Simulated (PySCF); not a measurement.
**HF: NMR shifts and spin-spin couplings at several levels of theory**

How much do the NMR shifts and spin-spin couplings of HF (`F`) depend on the level of theory, and what does each level cost?

Programs: PySCF 2.14.0, with density-fitted response routines of our own. Each step states its level of theory. These are calculated values for one molecule in the gas phase, unless marked as measured. Atoms are numbered from 0 throughout.

**The experiment to reproduce.**

G. L. Stoychev, PhD thesis, Univ. Bonn 2021 (Stoychev, Auer, Izsak, Neese, JCTC 2018, 14, 619) reports, for the gas: ¹H shielding of H1 28.64 ppm; ¹⁹F shielding of F0 409.6 ppm.

How close the calculation comes is told below.

## (1) The molecule as given

2 atoms, charge 0, multiplicity 1; geometry from: GFN2-xTB.

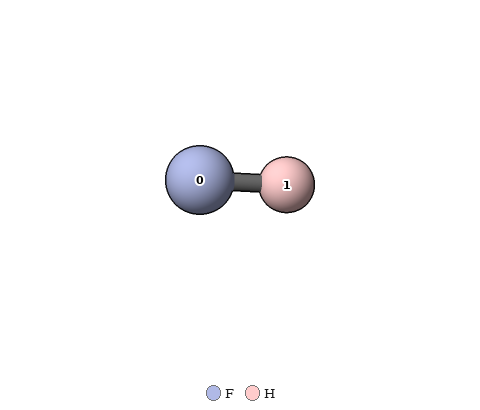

The starting geometry (fluorine light blue, hydrogen pink), atoms numbered; sticks join atoms by distance.

## (2) Geometry optimisation at PBE0-D3(BJ)/def2-SVP

Job settings and geometry (Å):

```
{"job": {"xc": "PBE0", "basis": "def2-SVP", "d3": "d3bj", "grid": 1, "kind": "geom"}, "charge": 0, "multiplicity": 1}
F      0.468850    -0.005600    -0.005900
H     -0.463330     0.008140    -0.022390
```

The program printed:

```text
step   0  E = -100.25826600  max force = 0.013727
step   1  E = -100.25842870  max force = 0.000451
step   2  E = -100.25842931  max force = 0.000034
optimisation converged
```

Wall time 0.5 s (1 thread, shared host).

The steps of the relaxation:

```csv
step,energy from step 0 (eV),largest force component (eV/Å)
0,0.0000,0.7059
1,-0.0044,0.0232
2,-0.0044,0.0017
```

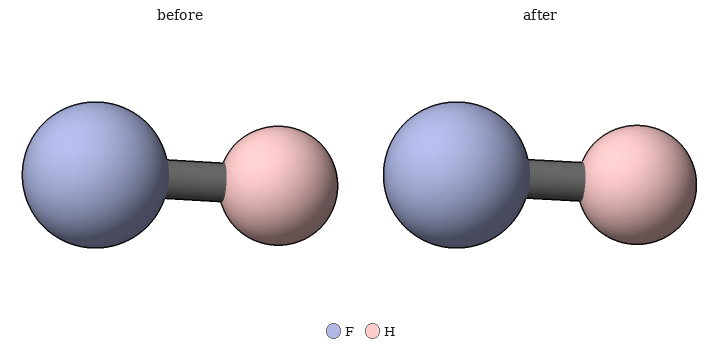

Before and after, at one scale.

The bond:

| bond | before (Å) | after (Å) | change (Å) |
| --- | --- | --- | --- |
| F0–H1 | 0.932 | 0.920 | -0.012 |

The final coordinates are the input of the step that follows.

```csv
at the end point,value
point group (found at 0.08 Å tolerance),C∞v
"rotational constants (GHz, main isotopes)","623.5, 623.5"
dipole moment (D),1.86
```

## (3) Nuclear shieldings: PBE0/cc-pVDZ

Job settings and geometry (Å):

```
{"job": {"kind": "nmr", "xc": "PBE0", "basis": "cc-pVDZ", "pop": true}, "charge": 0, "multiplicity": 1}
F      0.462732    -0.006667    -0.004642
H     -0.457212     0.009207    -0.023648
```

With the program's defaults for keys left out, this is: GIAO PBE0/cc-pVDZ NMR shielding, non-relativistic, gas phase.

The program printed:

```text
coarse grid: 1712 points
cycle   1  E = -100.2969125191  dE = -2.726e-02  |g| = 5.364e-01  |ddm| = 2.089e+00
cycle   2  E = -100.2826557539  dE =  1.426e-02  |g| = 6.388e-01  |ddm| = 1.371e+00
cycle   3  E = -100.3437677850  dE = -6.111e-02  |g| = 1.570e-02  |ddm| = 6.869e-01
cycle   4  E = -100.3438012037  dE = -3.342e-05  |g| = 2.346e-03  |ddm| = 1.989e-02
cycle   5  E = -100.3438019564  dE = -7.527e-07  |g| = 1.320e-04  |ddm| = 2.820e-03
final grid: 16976 points
cycle   6  E = -100.3411326223  dE = -1.042e-05  |g| = 2.659e-03  |ddm| = 1.602e-02
cycle   7  E = -100.3411323107  dE =  3.116e-07  |g| = 3.046e-03  |ddm| = 6.304e-03
cycle   8  E = -100.3411336907  dE = -1.380e-06  |g| = 5.264e-05  |ddm| = 3.339e-03
cycle   9  E = -100.3411336911  dE = -3.916e-10  |g| = 8.424e-06  |ddm| = 6.658e-05
converged SCF energy = -100.3411336911

GIAO shielding tensors (ppm)
atom      isotropic    diamagn.    paramagn.     s11        s22        s33       span
  0 F      417.995     462.246     -44.251    385.973    385.973    482.039     96.067
  1 H       30.460      31.159      -0.699     23.676     23.676     44.029     20.353
```

Wall time 0.4 s (1 thread, shared host).

The references, computed at this level on geometries of the same kind, shield at (ppm): ¹H TMS 31.29, ¹⁹F CFCl3 200.9. Their shielding less the atom's gives the shift. The references are single molecules in the gas phase, so shifts against H2O, NH3, PH3, H3PO4 or CFCl3 are not on the usual liquid scales and can be off by tens of ppm.

| atoms | environment | σ (ppm) | δ (ppm) | measured |
| --- | --- | --- | --- | --- |
| H1 | hydrogen on a fluorine | 30.46 | 0.83 | 28.64 (σ) |
| F0 | fluorine bonded to H | 418.0 | -217.1 | 409.6 (σ) |

Measured data from: gas; G. L. Stoychev, PhD thesis, Univ. Bonn 2021 (Stoychev, Auer, Izsak, Neese, JCTC 2018, 14, 619). (σ) marks an absolute shielding.

The run also stored atomic charges by several schemes (e):

```csv
atoms,Mulliken,IAO,Hirshfeld,ESP fit
F0,-0.21,-0.45,-0.23,-0.42
```

## (4) Nuclear shieldings: PBE0/cc-pVTZ

Job settings and geometry (Å):

```
{"job": {"kind": "nmr", "xc": "PBE0", "basis": "cc-pVTZ", "pop": true}, "charge": 0, "multiplicity": 1}
F      0.462732    -0.006667    -0.004642
H     -0.457212     0.009207    -0.023648
```

Level: GIAO PBE0/cc-pVTZ NMR shielding, non-relativistic, gas phase.

The program printed:

```text
coarse grid: 1712 points
cycle   1  E = -100.3469841794  dE = -3.920e-02  |g| = 5.032e-01  |ddm| = 2.162e+00
cycle   2  E = -100.3224631400  dE =  2.452e-02  |g| = 6.895e-01  |ddm| = 1.187e+00
cycle   3  E = -100.3868529380  dE = -6.439e-02  |g| = 2.026e-02  |ddm| = 6.224e-01
cycle   4  E = -100.3869110156  dE = -5.808e-05  |g| = 4.293e-03  |ddm| = 2.388e-02
cycle   5  E = -100.3869130970  dE = -2.081e-06  |g| = 1.801e-04  |ddm| = 3.646e-03
final grid: 16976 points
cycle   6  E = -100.3852954811  dE = -2.192e-05  |g| = 3.205e-03  |ddm| = 2.261e-02
cycle   7  E = -100.3852947142  dE =  7.669e-07  |g| = 4.058e-03  |ddm| = 6.696e-03
cycle   8  E = -100.3852968274  dE = -2.113e-06  |g| = 8.823e-05  |ddm| = 3.799e-03
cycle   9  E = -100.3852968283  dE = -8.610e-10  |g| = 1.509e-05  |ddm| = 8.133e-05
converged SCF energy = -100.3852968283

GIAO shielding tensors (ppm)
atom      isotropic    diamagn.    paramagn.     s11        s22        s33       span
  0 F      412.224     466.843     -54.619    377.609    377.609    481.453    103.844
  1 H       29.477      29.220       0.257     22.109     22.109     44.213     22.104
```

It took 0.6 s on 1 thread, shared host.

Key values: δ F0 -229.6, H1 1.81 ppm.

## (5) Shielding tensors: PBE0/aug-cc-pVDZ

Job settings and geometry (Å):

```
{"job": {"kind": "nmr", "xc": "PBE0", "basis": "aug-cc-pVDZ", "pop": true}, "charge": 0, "multiplicity": 1}
F      0.462732    -0.006667    -0.004642
H     -0.457212     0.009207    -0.023648
```

Method: GIAO PBE0/aug-cc-pVDZ NMR shielding, non-relativistic, gas phase.

The program printed:

```text
coarse grid: 1712 points
cycle   1  E = -100.3315282436  dE = -3.909e-02  |g| = 4.415e-01  |ddm| = 2.214e+00
cycle   2  E = -100.3013444309  dE =  3.018e-02  |g| = 6.380e-01  |ddm| = 1.117e+00
cycle   3  E = -100.3656643010  dE = -6.432e-02  |g| = 2.303e-02  |ddm| = 6.116e-01
cycle   4  E = -100.3657472979  dE = -8.300e-05  |g| = 2.684e-03  |ddm| = 3.121e-02
cycle   5  E = -100.3657482461  dE = -9.482e-07  |g| = 2.667e-04  |ddm| = 2.456e-03
final grid: 16976 points
cycle   6  E = -100.3630513615  dE = -1.092e-05  |g| = 2.734e-03  |ddm| = 1.959e-02
cycle   7  E = -100.3630504147  dE =  9.468e-07  |g| = 3.714e-03  |ddm| = 6.280e-03
cycle   8  E = -100.3630525514  dE = -2.137e-06  |g| = 5.145e-05  |ddm| = 3.718e-03
cycle   9  E = -100.3630525519  dE = -4.995e-10  |g| = 8.319e-06  |ddm| = 6.862e-05
converged SCF energy = -100.3630525519

GIAO shielding tensors (ppm)
atom      isotropic    diamagn.    paramagn.     s11        s22        s33       span
  0 F      417.752     462.174     -44.422    386.146    386.146    480.963     94.818
  1 H       30.207      30.377      -0.170     23.326     23.326     43.968     20.642
```

Run time: 0.5 s. Hardware: 1 thread, shared host.

This run: δ F0 -223.6, H1 1.19 ppm.

## (6) NMR shieldings: PBE0/IGLO-III

Job settings and geometry (Å):

```
{"job": {"kind": "nmr", "xc": "PBE0", "basis": "IGLO-III", "pop": true}, "charge": 0, "multiplicity": 1}
F      0.462732    -0.006667    -0.004642
H     -0.457212     0.009207    -0.023648
```

Method: GIAO PBE0/IGLO-III NMR shielding, non-relativistic, gas phase.

The program printed:

```text
coarse grid: 1712 points
cycle   1  E = -100.3563483194  dE = -3.790e-02  |g| = 4.988e-01  |ddm| = 6.819e-01
cycle   2  E = -100.3211159800  dE =  3.523e-02  |g| = 7.350e-01  |ddm| = 3.870e-01
cycle   3  E = -100.3960746796  dE = -7.496e-02  |g| = 2.173e-02  |ddm| = 2.087e-01
cycle   4  E = -100.3961421687  dE = -6.749e-05  |g| = 4.325e-03  |ddm| = 7.372e-03
cycle   5  E = -100.3961442421  dE = -2.073e-06  |g| = 1.920e-04  |ddm| = 1.146e-03
final grid: 16976 points
cycle   6  E = -100.3971109961  dE = -2.570e-05  |g| = 3.280e-03  |ddm| = 7.726e-03
cycle   7  E = -100.3971098543  dE =  1.142e-06  |g| = 4.435e-03  |ddm| = 2.062e-03
cycle   8  E = -100.3971124304  dE = -2.576e-06  |g| = 7.352e-05  |ddm| = 1.192e-03
cycle   9  E = -100.3971124310  dE = -6.139e-10  |g| = 1.152e-05  |ddm| = 2.523e-05
converged SCF energy = -100.3971124310

GIAO shielding tensors (ppm)
atom      isotropic    diamagn.    paramagn.     s11        s22        s33       span
  0 F      410.788     465.986     -55.197    375.308    375.308    481.749    106.441
  1 H       29.669      28.873       0.796     22.449     22.449     44.110     21.661
```

It took 0.5 s on 1 thread, shared host.

In short: δ F0 -236.2, H1 1.70 ppm.

## (7) Shielding tensors: PBE0/pcSseg-0

Job settings and geometry (Å):

```
{"job": {"kind": "nmr", "xc": "PBE0", "basis": "pcSseg-0", "pop": true}, "charge": 0, "multiplicity": 1}
F      0.462732    -0.006667    -0.004642
H     -0.457212     0.009207    -0.023648
```

Level: GIAO PBE0/pcSseg-0 NMR shielding, non-relativistic, gas phase.

The program printed:

```text
coarse grid: 1712 points
cycle   1  E = -100.0752113485  dE = -3.822e-02  |g| = 4.659e-01  |ddm| = 8.601e-01
cycle   2  E = -100.0762346157  dE = -1.023e-03  |g| = 5.121e-01  |ddm| = 5.809e-01
cycle   3  E = -100.1114962697  dE = -3.526e-02  |g| = 6.833e-03  |ddm| = 2.684e-01
cycle   4  E = -100.1115059841  dE = -9.714e-06  |g| = 3.240e-04  |ddm| = 6.796e-03
final grid: 16976 points
cycle   5  E = -100.0875622904  dE = -5.098e-06  |g| = 5.473e-03  |ddm| = 5.540e-03
cycle   6  E = -100.0875618095  dE =  4.809e-07  |g| = 5.845e-03  |ddm| = 5.684e-03
cycle   7  E = -100.0875662712  dE = -4.462e-06  |g| = 1.980e-05  |ddm| = 2.890e-03
cycle   8  E = -100.0875662713  dE = -1.005e-10  |g| = 4.527e-06  |ddm| = 1.977e-05
converged SCF energy = -100.0875662713

GIAO shielding tensors (ppm)
atom      isotropic    diamagn.    paramagn.     s11        s22        s33       span
  0 F      415.994     466.946     -50.952    382.448    382.448    483.086    100.638
  1 H       31.146      28.509       2.638     24.895     24.895     43.650     18.755
```

Run time: 0.4 s. Hardware: 1 thread, shared host.

In short: δ F0 -237.6, H1 1.69 ppm.

## (8) NMR shieldings: PBE0/pcSseg-3

Job settings and geometry (Å):

```
{"job": {"kind": "nmr", "xc": "PBE0", "basis": "pcSseg-3", "pop": true}, "charge": 0, "multiplicity": 1}
F      0.462732    -0.006667    -0.004642
H     -0.457212     0.009207    -0.023648
```

Level: GIAO PBE0/pcSseg-3 NMR shielding, non-relativistic, gas phase.

The program printed:

```text
coarse grid: 1712 points
cycle   1  E = -100.3606523075  dE = -3.930e-02  |g| = 4.980e-01  |ddm| = 5.738e-01
cycle   2  E = -100.3217583798  dE =  3.889e-02  |g| = 7.476e-01  |ddm| = 2.970e-01
cycle   3  E = -100.4002543117  dE = -7.850e-02  |g| = 2.371e-02  |ddm| = 1.712e-01
cycle   4  E = -100.4003292607  dE = -7.495e-05  |g| = 4.973e-03  |ddm| = 6.366e-03
cycle   5  E = -100.4003317395  dE = -2.479e-06  |g| = 3.288e-04  |ddm| = 9.507e-04
final grid: 16976 points
cycle   6  E = -100.4012616644  dE = -7.173e-05  |g| = 3.079e-03  |ddm| = 3.176e-02
cycle   7  E = -100.4012610171  dE =  6.473e-07  |g| = 3.538e-03  |ddm| = 1.646e-03
cycle   8  E = -100.4012626469  dE = -1.630e-06  |g| = 4.086e-04  |ddm| = 8.775e-04
cycle   9  E = -100.4012626678  dE = -2.086e-08  |g| = 2.029e-05  |ddm| = 9.362e-05
cycle  10  E = -100.4012626678  dE = -3.703e-11  |g| = 3.100e-06  |ddm| = 4.475e-06
converged SCF energy = -100.4012626678

GIAO shielding tensors (ppm)
atom      isotropic    diamagn.    paramagn.     s11        s22        s33       span
  0 F      410.873     469.980     -59.107    375.598    375.598    481.422    105.824
  1 H       29.092      27.977       1.115     21.605     21.605     44.065     22.459
```

Run time: 1.4 s. Hardware: 1 thread, shared host.

In short: δ F0 -237.1, H1 2.08 ppm.

## (9) Spin-spin couplings: HF/pcJ-1

Job settings and geometry (Å):

```
{"job": {"kind": "j", "xc": "HF", "basis": "pcJ-1"}, "charge": 0, "multiplicity": 1}
F      0.462732    -0.006667    -0.004642
H     -0.457212     0.009207    -0.023648
```

With the program's defaults for keys left out, this is: HF/pcJ-1 indirect spin-spin coupling, non-relativistic, gas phase.

The program printed:

```text
final grid: 16976 points
cycle   1  E = -99.9875561448  dE = -1.782e-01  |g| = 4.008e-01  |ddm| = 6.814e-01
cycle   2  E = -100.0089735295  dE = -2.142e-02  |g| = 2.172e-01  |ddm| = 2.676e-01
cycle   3  E = -100.0143999077  dE = -5.426e-03  |g| = 2.237e-02  |ddm| = 8.030e-02
cycle   4  E = -100.0145192710  dE = -1.194e-04  |g| = 6.579e-03  |ddm| = 1.398e-02
cycle   5  E = -100.0145346439  dE = -1.537e-05  |g| = 1.128e-03  |ddm| = 5.991e-03
cycle   6  E = -100.0145352726  dE = -6.287e-07  |g| = 1.973e-04  |ddm| = 1.126e-03
cycle   7  E = -100.0145352915  dE = -1.885e-08  |g| = 1.741e-05  |ddm| = 2.524e-04
cycle   8  E = -100.0145352916  dE = -1.363e-10  |g| = 1.629e-06  |ddm| = 2.471e-05
converged SCF energy = -100.0145352916

Indirect spin-spin couplings (Hz)
  i      j    bonds     total        FC       PSO       DSO        SD
  0 F    1 H    1    602.154   415.353   204.696     0.137   -18.032
```

It took 0.1 s on 1 thread, shared host.

A choice of the couplings up to four bonds, sorted by the number of bonds; isotopes 19F, 1H:

```csv
pair,bonds,J (Hz),Fermi contact (Hz),measured size
F0–H1,1,602.2,415.4,499.8
```

Measured values: Green and Yates, arXiv:1403.0524 (values compiled by Lantto, Vaara, Helgaker 2002).

Shifts (PBE0/cc-pVDZ, unscaled) and these couplings together give the proton spectrum at 600 MHz below.

¹H NMR δ 0.83 (d, J = 602.2 Hz, 1H).

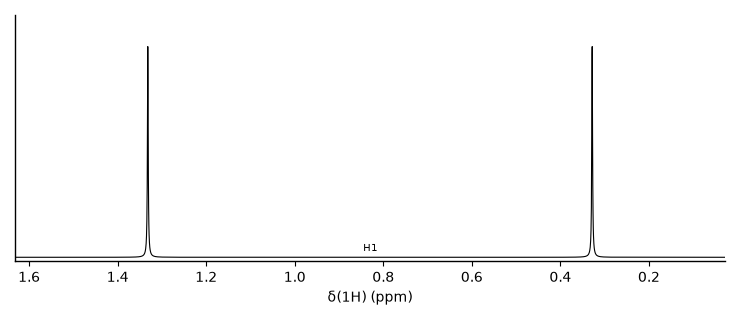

Simulated proton spectrum at 600 MHz, by exact diagonalisation of each spin system; lines 1.2 Hz wide, exchangeable protons uncoupled.

(Part 1 of 2 ends here.)
